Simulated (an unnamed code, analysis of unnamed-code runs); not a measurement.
# Charge state −1 of Li_i (4-fold void) in Li2ZnCl4 (Fd-3m), part 2 of 2

Aim: the structure, spin and electronic states of Li_i (4-fold void) in Li2ZnCl4 (Fd-3m) with charge −1. The model is a cell of 56 host atoms with 1 Li put in.

unnamed code; plane-wave PAW DFT, PBEsol; relaxation and single points of a defect supercell at fixed charge in a uniform background.

So far: The structure; Geometry, PBEsol.

**3. Single point**

Level of this step: plane-wave PAW DFT, PBEsol; single point of a charged defect supercell on the structure relaxed with PBEsol; PAW set soft_1 (unnamed code).

This run also reports how far each state near the gap is spread, and the spin density at the nuclei.

qm1_M2.point/input.yaml reads:

```yaml
crystal:
  checkpoint: "../qm1_M2.relax_smeared.run"
  host: checkpoint
total_charge: -1
basis:
  ecutwfc: 420
  xc_grid: 2
hamiltonian:
  xc: pbesol
  pseudopotentials: { kind: paw, paw: { folder: soft_1 }, xc_functional: pbe }
kpoints:
  mp_grid: { grid: [1, 1, 1] }
magnetization:
  spin_polarized: true
  initial_magnetization: 2
  spin_locking: { lock_magnetization: hard }
scf:
  occupations: { method: fermi_dirac, width: 0.01 }
  max_iter: 60
output:
  forces: true
  eigenvalues: true
  charged_corrections:
    epsilon: 3.24
    static_epsilon: 8.04
    defect_position: [0.125, 0.408707, 0.341293]
  eigenstates: { localisation: true }
  populations: true
  efg: {}
  band_densities: [{ bands: [v1, v1] }, { bands: [c1, c1] }]
  write_density: true
  write_potential: true
  volumetric_format: npy
checkpoint:
  read: "../qm1_M2.relax_smeared.run"
  write: "../qm1_M2.point.run"
  compress: false
  write_wavefunctions: false
  write_every: 100000
```

Launch:

```console
$ dft run input.yaml --threads 4 --pin off --max-ram 7536MiB --backend cpu --events-out ev --progress --plain --runs-dir out
```

Numbers of over 12 decimals in the logs are rounded to 6 here.

The log of the run:

```text
[...]
crystal.checkpoint: the structure is that of <dir>, a `relax` run, at its step 8: its result, under pbesol at a charge of -1 e; 57 atoms read, 0 with a starting moment; crystal.structure_sha256 for this input is
[...]
Crystal: 57 atoms, lattice volume = 1071.315 Å³
Basis set: ecut = 420 eV, 20863 PW (Γ), exchange–correlation on 144×144×144 points (8 copies of the dense FFT grid, shifted against one another)
Bands: 244, of which v1, the nominal top of the filled ones, is band 186 counted from 1 (185 counted from 0)
Symmetry: 1 space group operations
[...]
k-points: 1
[...]
Starting moments: Σ|m| = 2 μB on 57 of 57 sites; this step starts from the density that it was given
[...]
SCF iter   1: F=—  HF=-63722.731124 eV  |F-HF|=—  |Δ(HF+E_count)|=         —  Δρ=2.64e-7 (↑2.44e-7 ↓2.64e-7)  dr2=2.87e-9  dr2_m=2.32e-11  M=2.000 μB ∫|m|=2.132 μB  β_m=0.30  ethr=2.51e-12  ⟨swp⟩=4.0  Hψ=1191  notcnv=0
[...]
SCF iter   2: F=-63722.731124 eV  HF=-63722.731124 eV  |F-HF|=6.77e-10  |Δ(HF+E_count)|=  4.29e-10  Δρ=1.81e-7 (↑1.69e-7 ↓1.81e-7)  dr2=1.45e-9  dr2_m=1.33e-11  M=2.000 μB ∫|m|=2.132 μB  ethr=1.00e-12  ⟨swp⟩=6.0  Hψ=2116  notcnv=0
SCF 1 converged in 2 iterations: F = -63722.731124 eV  dr2 = 1.45e-9
[...]
SCF converged after 2 iterations
Magnetization: 2.0000 μB (187.0000 up, 185.0000 down)
Absolute magnetization: 2.1570 μB (∫|ρ↑−ρ↓|, with the PAW one-centre terms)
[...]
Per-site moments (μB) at R_I (Å): [(0.00708494, 1.028205), (0.00386755, 1.007710), (0.00708376, 1.028191), [... 54 left out ...]
Free energy (F): -63722.731124 eV
[...]
Internal energy: -63722.731124 eV  (E = F + TS)
E sigma→0 (E₀):  -63722.731124 eV
Fermi energy:    6.218963 (↑ 6.817491, ↓ 4.245357) eV
[...]
--- Forces (eV/Å), atoms counted from 1 ---
  atom   1  Li    -0.00092083    -0.00005476    -0.00087266
  atom   2  Li     0.00113212     0.00088840    -0.00110976
  [... 7 atoms left out ...]
  atom  10  Li     0.00004799    -0.00108057     0.00106850
  [... 7 atoms left out ...]
  atom  18  Zn    -0.00332637     0.00339338     0.00287892
  [... 2 atoms left out ...]
  atom  21  Zn     0.00301380    -0.00283366    -0.00306065
  [... 9 atoms left out ...]
  atom  31  Cl     0.00053243     0.00033866     0.00039342
  [... 1 atom left out ...]
  atom  33  Cl    -0.00041787    -0.00019364    -0.00055669
  [... 7 atoms left out ...]
  atom  41  Cl    -0.00037114     0.00031178    -0.00029475
  [... 4 atoms left out ...]
  atom  46  Cl    -0.00035764    -0.00055650     0.00034085
  [... 2 atoms left out ...]
  atom  49  Cl     0.00040591    -0.00023412     0.00042973
  [... 3 atoms left out ...]
  atom  53  Cl     0.00028521     0.00045341    -0.00047268
  [... 3 atoms left out ...]
  atom  57  Li    -0.00004422    -0.00026878     0.00033289
  max |Σ_I F_I| component: 5.01e-7 eV/Å
--- PAW observables at the nuclei: V_zz in 10²¹ V/m², potentials from the cell's mean, atoms counted from 1 ---
  [... 18 lines on atoms farther from the defect left out ...]
  atom  10  Li V_zz =    +0.019433   η = 0.7325   by run symmetry: allowed
            electrostatic potential = -165.850946 V   contact ρ = 92.888277 e/Å³   contact ρ_s (e/Å³): all electrons +0.033171, valence +0.032605
  [... 14 lines on atoms farther from the defect left out ...]
  atom  18  Zn V_zz =    -4.443520   η = 0.0026   by run symmetry: allowed
[...]
atom  21  Zn V_zz =    -4.447058   η = 0.0021   by run symmetry: allowed
[...]
atom  31  Cl V_zz =    +9.705666   η = 0.3288   by run symmetry: allowed
[...]
atom  33  Cl V_zz =    +9.700355   η = 0.3289   by run symmetry: allowed
[...]
atom  41  Cl V_zz =    +9.710712   η = 0.3282   by run symmetry: allowed
[...]
atom  46  Cl V_zz =    +9.702104   η = 0.3292   by run symmetry: allowed
[...]
atom  49  Cl V_zz =    +9.696840   η = 0.3294   by run symmetry: allowed
[...]
atom  53  Cl V_zz =    +9.703879   η = 0.3285   by run symmetry: allowed
[...]
atom  57  Li V_zz =    +0.068979   η = 0.0003   by run symmetry: allowed
[...]
--- Charged-cell corrections in eV (Makov–Payne, q = -1.000 e, ε = 3.240 of the electrons, 8.040 with the ions) ---
[...]
E_corr1          = +0.616182  (monopole, q²α_M/2εL)
  F Makov-Payne    = n/a  (the rows are of the electrons' constant alone; dft place-levels tells what screens the charge)
[...]
--- Band table (eV) ---
[...]
--- Löwdin populations: 57 sites ---
  site symbol       q [e]    m [muB]
     0     Li      2.3604     0.0124
     1     Li      2.3605     0.0086
  [... 7 atoms left out ...]
     9     Li      2.3603     0.0124
  [... 7 atoms left out ...]
    17     Zn     10.9006     0.2969
  [... 2 atoms left out ...]
    20     Zn     10.9011     0.2975
  [... 9 atoms left out ...]
    30     Cl      7.5985     0.0286
  [... 1 atom left out ...]
    32     Cl      7.5985     0.0287
  [... 7 atoms left out ...]
    40     Cl      7.5984     0.0286
  [... 4 atoms left out ...]
    45     Cl      7.5985     0.0286
  [... 2 atoms left out ...]
    48     Cl      7.5985     0.0287
  [... 3 atoms left out ...]
    52     Cl      7.5985     0.0287
  [... 3 atoms left out ...]
    56     Li      2.3710     0.0114
  spilling = 0.007213 (of n_electrons = 372.000000)
--- Band densities, each state counted as filled ---
  window                                       electrons  max residual (eV)  cut levels
  bands: [v1, v1]                    1.000000 + 1.000000             4.3e-6           0
  bands: [c1, c1]                    1.000000 + 1.000000             4.3e-6           0
```

Wall time 15 s (4 threads of Arm Neoverse V2, shared host); peak memory 1.6 GiB.

States next to the filling edge at the first k-point, on the run's own zero (eigenstates.tsv). The participation number counts the atoms that a state is spread over, of 57; bands count from 0.

```
spin  band  energy (eV)  occupation  participation  largest share on  share
down   179        1.998        1.00           23.1              Cl29   0.06
down   180        2.050        1.00           11.5              Cl32   0.17
down   181        2.050        1.00           11.5              Cl48   0.14
down   182        2.207        1.00           37.7              Cl26   0.04
down   183        2.207        1.00           37.7              Cl28   0.04
down   184        2.239        1.00           34.6              Cl32   0.05
down   185        6.251        0.00           28.4              Zn21   0.10
down   186        6.400        0.00           26.0              Zn18   0.10
down   187        7.619        0.00           21.3              Zn21   0.12
down   188        7.711        0.00           19.4              Zn18   0.13
down   189        8.134        0.00           16.9              Zn17   0.12
  up   181        2.040        1.00           11.5              Cl44   0.14
  up   182        2.193        1.00           37.7              Cl26   0.04
  up   183        2.193        1.00           37.7              Cl28   0.04
  up   184        2.225        1.00           34.4              Cl32   0.05
  up   185        6.055        1.00           26.0              Zn21   0.11
  up   186        6.187        1.00           23.7              Zn18   0.11
  up   187        7.448        0.00           24.1              Zn21   0.11
  up   188        7.536        0.00           21.9              Zn18   0.12
  up   189        8.046        0.00           17.2              Zn17   0.12
  up   190        8.046        0.00           17.2              Zn19   0.14
  up   191        8.070        0.00           16.5              Zn23   0.11
```

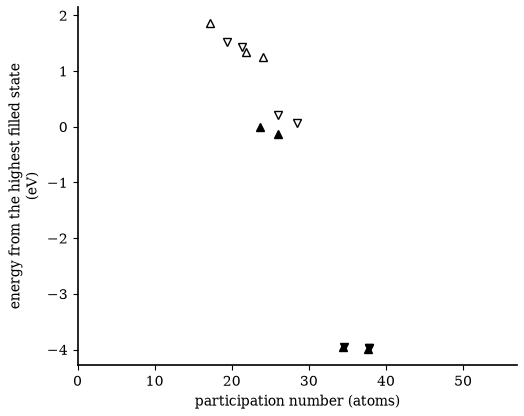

States next to the filling edge at the first k-point: energy against spread. Filled marks are occupied, open marks empty; triangles up and down are the spins.

Under PBEsol at the zone centre alone, the highest filled state is spin up, spread over 24 of 57 atoms, and the lowest empty one, 0.06 eV above it, is spin down, spread over 28 of 57 atoms.

Löwdin populations of the atoms near the centre, and their excess over far atoms of the same element, which can also hold differences between inequivalent host sites (the log counts sites from 0):

```
atom  distance from the centre (Å)  electrons  excess
Li57                          0.48      2.371   0.011
Cl49                          2.24      7.599  -0.005
Cl46                          2.24      7.598  -0.005
Cl31                          2.60      7.598  -0.005
Cl33                          2.62      7.599  -0.005
Zn18                          2.64     10.901   0.207
Zn21                          2.64     10.901   0.208
Cl53                          2.93      7.598  -0.005
```

The largest moments in the atoms' spheres: Zn21 0.10, Zn18 0.10, Zn20 0.04, Zn17 0.04, Zn19 0.04, Zn24 0.04 μB.

Contact couplings A = (2/3) μ0 ge μB gN μN ρs / (2S h), for each element's most abundant magnetic isotope:

```
atom  isotope  distance from the centre (Å)  contact spin density (e/Å³)  A (MHz)
Zn21     67Zn                          2.64                         20.9    434.7
Zn18     67Zn                          2.64                         20.9    434.0
Zn20     67Zn                          5.25                         6.79    141.0
Zn17     67Zn                          5.56                         6.79    141.0
Zn19     67Zn                          5.88                         6.79    141.0
Zn22     67Zn                          5.57                         6.78    140.8
Zn24     67Zn                          5.24                         6.78    140.8
Zn23     67Zn                          5.87                         6.78    140.7
Cl25     35Cl                          4.87                         1.72     55.8
Cl40     35Cl                          4.86                         1.72     55.8
```

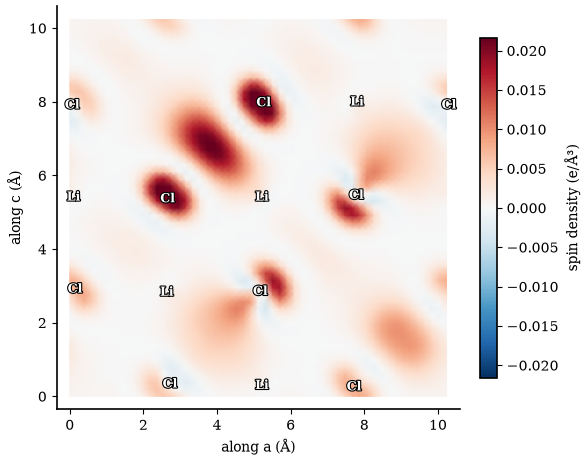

Spin density in the ac plane at fractional y = 0.409, through the centre, with atoms of Li and Cl within 0.45 Å of it.

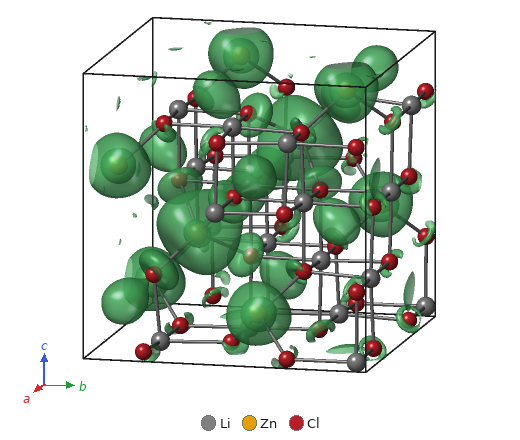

Surfaces of spin density = ±0.0066 e/Å³, which hold about 50 % of the integral of its size. The two colours are the two signs.

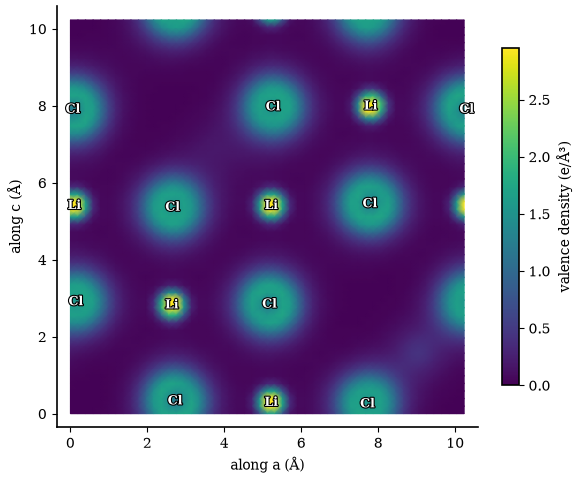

Valence density in the ac plane at fractional y = 0.409, through the centre, with atoms of Li and Cl within 0.45 Å of it. It is the smooth field of the valence electrons, not physical close to the nuclei.

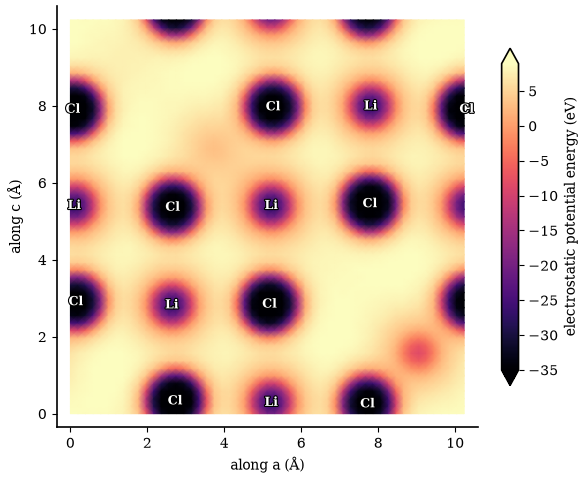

Electrostatic potential energy in the ac plane at fractional y = 0.409, through the centre, with atoms of Li and Cl within 0.45 Å of it. With pseudopotentials it is smooth inside the atoms' cores, unlike the true potential.

**4. Results**

| Quantity | Value |
| --- | --- |
| charge | −1 |
| total moment | 2.00 μB, locked in the input |
| energy over the lowest state of this charge, uncorrected | 0.40 eV |
| energy gained in the first finished relaxation of this state as set up | 1.10 eV, from the start as set up |
| largest displacement from the places given at the start | 0.48 Å |
| neighbours of Li57 | Cl 2.56, Cl 2.56, Cl 2.56, Cl 2.56, Cl 2.56, Cl 2.57, Zn 2.59, Zn 2.59 Å |
| highest filled state at the first k-point | spin up, spread over 24 of 57 atoms |
| lowest empty state at the first k-point | 0.06 eV above it, spin down, spread over 28 of 57 atoms |

In words: At charge −1 the cell relaxes by 1.10 eV from its start (a figure that depends in part on that start) in its first finished relaxation; after the last one (PBEsol) atoms stand up to 0.48 Å from the places given at the start; at the first k-point the highest filled state is spread over 24 of 57 atoms and the lowest empty one lies 0.06 eV above it. Another run of this charge, with another spin or start, lies 0.40 eV lower under PBEsol at the zone centre alone, so this is not the ground state. The energy fell by 1.098 eV from the randomly displaced start; against the sites as typed, Li57 ends farthest off, by 0.48 Å, once the mean shift is taken out. Under PBEsol the spin or a carrier reads as spread out; as far as it is, those hyperfine couplings shrink as the cell grows and aren't those of a centre alone. Limits: sampling at the zone centre alone can move energies of charged and open-shell states by tenths of an eV or more in cells of this size; PBEsol makes the gap too small and tends to spread out bound carriers.

[Logs are printed without paths, hosts, clocks, repeated set-up lines and the standing remarks that a program may print on its own settings, such as how far it seeks lower states.]

[Hosts, paths, dates, database ids (printed as entryN), source tags and the programs' standing remarks are cut or masked in the printed files.]

[A defect's name tells the site on which it was built; relaxed atoms can leave that site.]

[For some hosts the program warned that the k-mesh of the response run may be too coarse for force constants and the static dielectric constant; such warnings are not shown here.]
